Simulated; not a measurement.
**CH$_{4}$BNSi: geometry relaxation (part 1 of 2)**

The run: geometry relaxation of CH$_{4}$BNSi. Method and program: RKS PBE-D4/def2-SVP.

Figures and captions count atoms from 1; the log counts them from 0 in places.

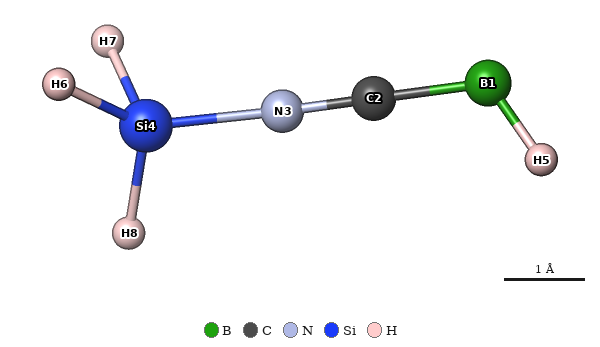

*The starting structure (ball-and-stick view, seen on its broad side; atoms are numbered from 1 in the order of the input).*

Bond lengths as drawn: B–C 1.47 Å, B–H 1.19 Å, C–N 1.18 Å, H–Si 1.42 to 1.49 Å and N–Si 1.72 Å.

## Input
```yaml
crystal:
  periodic: [false, false, false]
  atoms:
    - {symbol: B, position_ang: [0.174359, 2.109033, 0.156679]}
    - {symbol: C, position_ang: [0.091211, 0.649838, 0.022048]}
    - {symbol: N, position_ang: [-0.005011, -0.523974, -0.065565]}
    - {symbol: Si, position_ang: [0.177072, -2.197201, -0.414058]}
    - {symbol: H, position_ang: [-0.393026, 2.784284, -0.643640]}
    - {symbol: H, position_ang: [1.239584, -3.114940, -0.626716]}
    - {symbol: H, position_ang: [0.272514, -2.821601, 0.935062]}
    - {symbol: H, position_ang: [-1.118285, -2.558893, -1.054678]}
basis:
  gaussian: {orbitals: def2-SVP}
hamiltonian: {xc: pbe, dispersion: d4}
relax: {f_tol: 0.03, max_steps: 250}
```

Launched with:
```bash
dft run in.yaml --threads 2 --pin off --events-out ev --progress --plain --max-ram 4352MiB
```

## What the program printed
```
Functional definition: PBE
  name "PBE"
  cite "Perdew, Burke & Ernzerhof, Phys. Rev. Lett. 77, 3865 (1996) doi:10.1103/PhysRevLett.77.3865"
  parent pbe
  parameter kappa = 0.804
  parameter beta = 0.06672455060314922
  exchange = pbe_x(kappa = kappa, mu = beta*pi^2/3)
  correlation = pbe_c(beta = beta)
912 factors; their error is unknown
mean field evaluation 1: about -11120.6520 eV, gradient 5.0e1 eV
mean field evaluation 2: about -11084.3289 eV, gradient 1.2e2 eV
mean field evaluation 4: about -11123.0916 eV, gradient 3.7e1 eV
mean field evaluation 8: about -11127.4726 eV, gradient 1.0e1 eV
mean field evaluation 16: about -11127.8976 eV, gradient 1.3e-1 eV
mean field evaluation 32: about -11127.8004 eV, gradient 1.2e0 eV
mean field -11127.89800126 eV, -408.9427087860 hartree, gradient 8.7e-6 eV, S^2 0.000000; 3 other end points of the search recorded, 0 dependent functions left out
the calculation of the forces begins
reference -11127.89803857 eV, -408.9427101572 hartree; 18, 18 occupied and 62, 62 virtual orbitals, 912 factors
relax step   1: F+E_penalty+E_count = -11128.04437830 eV  Δ(F+E_penalty+E_count) = +0.000e0 eV  max|allowed force component| = 3.539e0 eV/Å  Δτ_max = 0.0000 Å  (99 SCF iters, accepted)
these checks for a lower state are left out or cut short: starts, cluster_reference, orbital_swaps, neighbouring_geometries, increment
912 factors; their error is unknown
mean field -11128.74636771 eV, -408.9738856782 hartree, gradient 1.3e-5 eV, S^2 0.000000; 0 other end points of the search recorded, 0 dependent functions left out
[... from here on the field's lines of each further geometry are left out, up to the last ...]
relax step   2: F+E_penalty+E_count = -11128.89134398 eV  Δ(F+E_penalty+E_count) = -8.470e-1 eV  max|allowed force component| = 1.107e0 eV/Å  Δτ_max = 0.1949 Å  (39 SCF iters, accepted)
relax step   3: F+E_penalty+E_count = -11129.23501406 eV  Δ(F+E_penalty+E_count) = -3.437e-1 eV  max|allowed force component| = 7.130e-1 eV/Å  Δτ_max = 0.1952 Å  (33 SCF iters, accepted)
relax step   4: F+E_penalty+E_count = -11129.37032415 eV  Δ(F+E_penalty+E_count) = -1.353e-1 eV  max|allowed force component| = 3.524e-1 eV/Å  Δτ_max = 0.2000 Å  (44 SCF iters, accepted)
relax step   5: F+E_penalty+E_count = -11129.42117439 eV  Δ(F+E_penalty+E_count) = -5.085e-2 eV  max|allowed force component| = 7.904e-1 eV/Å  Δτ_max = 0.2000 Å  (49 SCF iters, accepted)
relax step   6: F+E_penalty+E_count = -11129.42995536 eV  Δ(F+E_penalty+E_count) = -8.781e-3 eV  max|allowed force component| = 3.005e-1 eV/Å  Δτ_max = 0.0214 Å  (34 SCF iters, accepted)
relax step   7: F+E_penalty+E_count = -11129.42364885 eV  Δ(F+E_penalty+E_count) = +6.307e-3 eV  max|allowed force component| = 5.332e-1 eV/Å  Δτ_max = 0.1408 Å  (44 SCF iters, rejected (line search))
relax step   8: F+E_penalty+E_count = -11129.43712793 eV  Δ(F+E_penalty+E_count) = -7.173e-3 eV  max|allowed force component| = 1.766e-1 eV/Å  Δτ_max = 0.0686 Å  (44 SCF iters, accepted)
relax step   9: F+E_penalty+E_count = -11129.43883167 eV  Δ(F+E_penalty+E_count) = -1.704e-3 eV  max|allowed force component| = 4.214e-1 eV/Å  Δτ_max = 0.0991 Å  (43 SCF iters, accepted)
relax step  10: F+E_penalty+E_count = -11129.44018839 eV  Δ(F+E_penalty+E_count) = -1.357e-3 eV  max|allowed force component| = 3.135e-1 eV/Å  Δτ_max = 0.0661 Å  (44 SCF iters, accepted)
relax step  11: F+E_penalty+E_count = -11129.44729955 eV  Δ(F+E_penalty+E_count) = -7.111e-3 eV  max|allowed force component| = 2.044e-1 eV/Å  Δτ_max = 0.0340 Å  (32 SCF iters, accepted)
relax step  12: F+E_penalty+E_count = -11129.45125375 eV  Δ(F+E_penalty+E_count) = -3.954e-3 eV  max|allowed force component| = 3.158e-1 eV/Å  Δτ_max = 0.0686 Å  (46 SCF iters, accepted)
relax step  13: F+E_penalty+E_count = -11129.46900427 eV  Δ(F+E_penalty+E_count) = -1.775e-2 eV  max|allowed force component| = 3.408e-1 eV/Å  Δτ_max = 0.0805 Å  (30 SCF iters, accepted)
relax step  14: F+E_penalty+E_count = -11129.50584575 eV  Δ(F+E_penalty+E_count) = -3.684e-2 eV  max|allowed force component| = 4.629e-1 eV/Å  Δτ_max = 0.1973 Å  (37 SCF iters, accepted)
relax step  15: F+E_penalty+E_count = -11129.52283896 eV  Δ(F+E_penalty+E_count) = -1.699e-2 eV  max|allowed force component| = 5.933e-1 eV/Å  Δτ_max = 0.1950 Å  (36 SCF iters, accepted)
relax step  16: F+E_penalty+E_count = -11129.54662666 eV  Δ(F+E_penalty+E_count) = -2.379e-2 eV  max|allowed force component| = 3.365e-1 eV/Å  Δτ_max = 0.1212 Å  (31 SCF iters, accepted)
relax step  17: F+E_penalty+E_count = -11129.57242965 eV  Δ(F+E_penalty+E_count) = -2.580e-2 eV  max|allowed force component| = 2.593e-1 eV/Å  Δτ_max = 0.1084 Å  (31 SCF iters, accepted)
relax step  18: F+E_penalty+E_count = -11129.58186864 eV  Δ(F+E_penalty+E_count) = -9.439e-3 eV  max|allowed force component| = 2.911e-1 eV/Å  Δτ_max = 0.1155 Å  (31 SCF iters, accepted)
relax step  19: F+E_penalty+E_count = -11129.59091635 eV  Δ(F+E_penalty+E_count) = -9.048e-3 eV  max|allowed force component| = 1.146e-1 eV/Å  Δτ_max = 0.0342 Å  (32 SCF iters, accepted)
relax step  20: F+E_penalty+E_count = -11129.59699160 eV  Δ(F+E_penalty+E_count) = -6.075e-3 eV  max|allowed force component| = 1.621e-1 eV/Å  Δτ_max = 0.0762 Å  (31 SCF iters, accepted)
relax step  21: F+E_penalty+E_count = -11129.59251992 eV  Δ(F+E_penalty+E_count) = +4.472e-3 eV  max|allowed force component| = 9.852e-1 eV/Å  Δτ_max = 0.0308 Å  (31 SCF iters, rejected (line search))
relax step  22: F+E_penalty+E_count = -11129.59853646 eV  Δ(F+E_penalty+E_count) = -1.545e-3 eV  max|allowed force component| = 4.026e-2 eV/Å  Δτ_max = 0.0150 Å  (31 SCF iters, accepted)
relax step  23: F+E_penalty+E_count = -11129.59921383 eV  Δ(F+E_penalty+E_count) = -6.774e-4 eV  max|allowed force component| = 1.139e-1 eV/Å  Δτ_max = 0.0394 Å  (31 SCF iters, accepted)
relax step  24: F+E_penalty+E_count = -11129.59956620 eV  Δ(F+E_penalty+E_count) = -3.524e-4 eV  max|allowed force component| = 1.710e-1 eV/Å  Δτ_max = 0.0299 Å  (32 SCF iters, accepted)
relax step  25: F+E_penalty+E_count = -11129.59976510 eV  Δ(F+E_penalty+E_count) = -1.989e-4 eV  max|allowed force component| = 1.594e-1 eV/Å  Δτ_max = 0.0090 Å  (33 SCF iters, accepted)
relax step  26: F+E_penalty+E_count = -11129.60012803 eV  Δ(F+E_penalty+E_count) = -3.629e-4 eV  max|allowed force component| = 4.612e-2 eV/Å  Δτ_max = 0.0080 Å  (33 SCF iters, accepted)
the calculation of the forces begins
reference -11129.44982314 eV, -408.9997371883 hartree; 18, 18 occupied and 62, 62 virtual orbitals, 912 factors
relax step  27: F+E_penalty+E_count = -11129.60020050 eV  Δ(F+E_penalty+E_count) = -7.247e-5 eV  max|allowed force component| = 1.853e-2 eV/Å  Δτ_max = 0.0045 Å  (32 SCF iters, accepted)
912 factors; their error is unknown
mean field evaluation 288: about -11128.7658 eV, gradient 1.9e0 eV
```

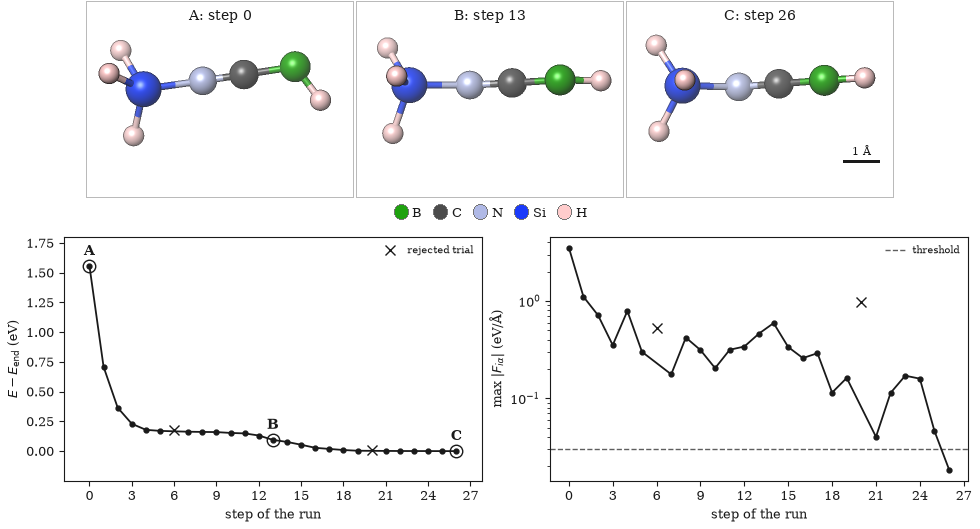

*Frames of the relaxation (ball-and-stick view, seen at a tilt) above the curves, on which the letters mark them (the first geometry is step 0 here and step 1 in the log).*

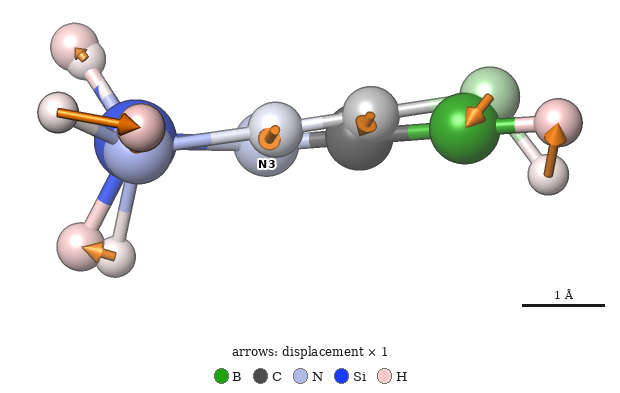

*Start (faint) and end (solid) with the displacements as orange arrows, at true length (ball-and-stick view, seen at a tilt). The two geometries are laid on each other by the best rigid fit.*

The atom that moves furthest after the best rigid fit is H6 (1.09 Å). Largest moves by element: H 1.09 Å, N 0.74 Å, B 0.55 Å, C 0.40 Å, Si 0.22 Å. Among the contacts that change: Si4–H6 1.420 → 1.507 Å, N3–Si4 1.719 → 1.786 Å, C2–N3 1.181 → 1.247 Å, B1–C2 1.468 → 1.406 Å. Among the angles that change: C2–B1–H5 118.4° → 173.0°, C2–N3–Si4 166.9° → 129.0°, H6–Si4–H7 79.4° → 110.8°. Over 26 geometry steps the energy falls by 1.556 eV. The largest force component goes from 3.5 to 0.019 eV/Å. The line search rejected the trial steps at points 6, 20 (counted from 0) and went back. (Atoms are counted from 1 in the order of the input.)

```
mean field -11129.44978622 eV, -408.9997358316 hartree, gradient 1.8e-5 eV, S^2 0.000000; 4 other end points of the search recorded, 0 dependent functions left out
the calculation of the forces begins
reference -11129.44982314 eV, -408.9997371883 hartree; 18, 18 occupied and 62, 62 virtual orbitals, 912 factors
Total energy: -11129.60023741 eV, -409.0052648109 hartree
Atom 0 at     0.154889     1.798751    -0.283735 Å, force     0.001428     0.015006     0.001746 eV/Å
Atom 1 at    -0.292925     0.485575    -0.053552 Å, force     0.003336    -0.004227    -0.003683 eV/Å
Atom 2 at    -0.703573    -0.673359     0.156552 Å, force    -0.012788     0.015482     0.005412 eV/Å
Atom 3 at     0.089576    -2.230530    -0.214042 Å, force     0.009538    -0.018530    -0.001996 eV/Å
Atom 4 at     0.409030     2.954210    -0.417702 Å, force    -0.001289    -0.009404    -0.000267 eV/Å
Atom 5 at     1.440079    -2.090551    -0.868781 Å, force    -0.000618     0.000915    -0.000287 eV/Å
Atom 6 at     0.204507    -2.948981     1.098132 Å, force     0.000893     0.000031     0.000323 eV/Å
Atom 7 at    -0.863164    -2.968569    -1.107739 Å, force    -0.000500     0.000727    -0.001247 eV/Å
Dipole moment:     0.148272    -0.163338    -0.070735 e Å
```

## Trajectory as extended XYZ (Å, eV, eV/Å), 26 of the 27 frames kept, from step=1 to step=27
```
8
Properties=species:S:1:pos:R:3:forces:R:3 step=1 energy=-11128.04438
B     0.1744    2.1090    0.1567    0.6784  -0.4432  -0.2652
C     0.0912    0.6498    0.0220   -0.6742   3.5395   0.5821
N    -0.0050   -0.5240   -0.0656    1.2303  -2.9991  -1.0239
Si    0.1771   -2.1972   -0.4141   -2.1509  -0.3385   1.7015
H    -0.3930    2.7843   -0.6436   -0.3518   0.6640   0.0917
H     1.2396   -3.1149   -0.6267    1.9893  -0.1958  -1.5459
H     0.2725   -2.8216    0.9351   -0.8324   0.0082   0.8187
H    -1.1183   -2.5589   -1.0547    0.1112  -0.2351  -0.3590
8
Properties=species:S:1:pos:R:3:forces:R:3 step=2 energy=-11128.89134
B     0.2288    2.1153    0.1058    0.2059  -0.1944  -0.4629
C     0.1019    0.6592   -0.0075   -0.6522   0.3674   0.1708
N     0.0068   -0.5468   -0.0768    1.1068  -0.1496  -0.4229
Si    0.1385   -2.2560   -0.3075   -0.6358  -0.8468   0.7346
H    -0.4268    2.8443   -0.6023    0.0134   0.3366   0.3386
H     1.3293   -3.0429   -0.7840    0.3008   0.7125  -0.5734
H     0.1592   -2.8472    1.0646   -0.4744   0.0236   0.2975
H    -1.0992   -2.5993   -1.0832    0.1355  -0.2493  -0.0824
8
Properties=species:S:1:pos:R:3:forces:R:3 step=3 energy=-11129.23501
B     0.2761    2.0949    0.0352   -0.1877  -0.0001  -0.4036
C     0.1107    0.6411   -0.0515   -0.4882  -0.1320  -0.0621
N     0.0365   -0.5743   -0.0942    0.7129   0.0886   0.0003
Si    0.1019   -2.3108   -0.2275    0.2016  -0.2192  -0.4056
H    -0.4356    2.9126   -0.5333    0.3225  -0.0386   0.3822
H     1.3774   -2.8846   -0.8877   -0.4409   0.5549   0.2195
H     0.0498   -2.8695    1.1549   -0.1864  -0.0302   0.1346
H    -1.0785   -2.6828   -1.0869    0.0662  -0.2234   0.1347
8
Properties=species:S:1:pos:R:3:forces:R:3 step=4 energy=-11129.37032
B     0.3247    2.0562   -0.0452   -0.3524   0.1453  -0.2339
C     0.0314    0.6259   -0.1633    0.0410  -0.0965   0.0767
N     0.0192   -0.5915   -0.1807    0.2031   0.1624   0.1245
Si    0.1041   -2.3184   -0.2225    0.0210  -0.3002  -0.2552
H    -0.3892    2.9907   -0.3551    0.2718  -0.0359   0.1638
H     1.3954   -2.8008   -0.8568   -0.1545   0.1795   0.0968
H     0.0064   -2.8376    1.1829   -0.0358   0.1185   0.0097
H    -1.0535   -2.7979   -1.0502    0.0058  -0.1730   0.0175
8
Properties=species:S:1:pos:R:3:forces:R:3 step=5 energy=-11129.42117
B     0.2660    2.0484   -0.1368   -0.0830  -0.5074  -0.0017
C     0.0091    0.6118   -0.1807   -0.0153   0.7904  -0.0306
N     0.0013   -0.6068   -0.2013   -0.0166  -0.5073   0.0267
Si    0.0900   -2.3477   -0.2418    0.1000   0.2998   0.0035
H    -0.2895    3.1114   -0.2307    0.0396  -0.0886   0.0103
H     1.4046   -2.7588   -0.8481   -0.0203  -0.0606   0.0143
H    -0.0121   -2.7813    1.1918    0.0079   0.0263  -0.0158
H    -1.0309   -2.9505   -1.0433   -0.0125   0.0474  -0.0067
8
Properties=species:S:1:pos:R:3:forces:R:3 step=6 energy=-11129.42995
B     0.2659    2.0331   -0.1341   -0.1184  -0.0581  -0.0427
C    -0.0088    0.6107   -0.1916    0.0543   0.3005   0.0241
N    -0.0075   -0.6097   -0.2081   -0.0480  -0.2526  -0.0110
Si    0.0979   -2.3425   -0.2435   -0.0063   0.1603   0.0166
H    -0.2803    3.1040   -0.2192    0.0753  -0.1226   0.0262
H     1.4079   -2.7672   -0.8460    0.0179  -0.0470   0.0081
H    -0.0090   -2.7603    1.1948    0.0149   0.0014  -0.0232
H    -1.0276   -2.9415   -1.0431    0.0103   0.0181   0.0019
8
Properties=species:S:1:pos:R:3:forces:R:3 step=7 energy=-11129.42365 accepted=F
B     0.2178    2.0255   -0.2663    0.0835  -0.2947   0.0923
C    -0.0118    0.6049   -0.2026    0.0642  -0.2376  -0.0701
N    -0.0092   -0.6231   -0.2055   -0.2940   0.5332  -0.1261
Si    0.1042   -2.3434   -0.2486    0.1858   0.0392   0.1034
H    -0.2460    3.1078   -0.0912   -0.0819   0.1596  -0.0322
H     1.4170   -2.7944   -0.8230    0.0394  -0.1413  -0.0106
H    -0.0165   -2.7109    1.1969    0.0413  -0.1661   0.0620
H    -1.0171   -2.9398   -1.0507   -0.0383   0.1076  -0.0187
```

Cost: the run behind this (8 atoms in its input) needed 63 s on 2 threads of Intel Xeon Platinum 8259CL. The host was shared, so the time is rough. The program was a development build.
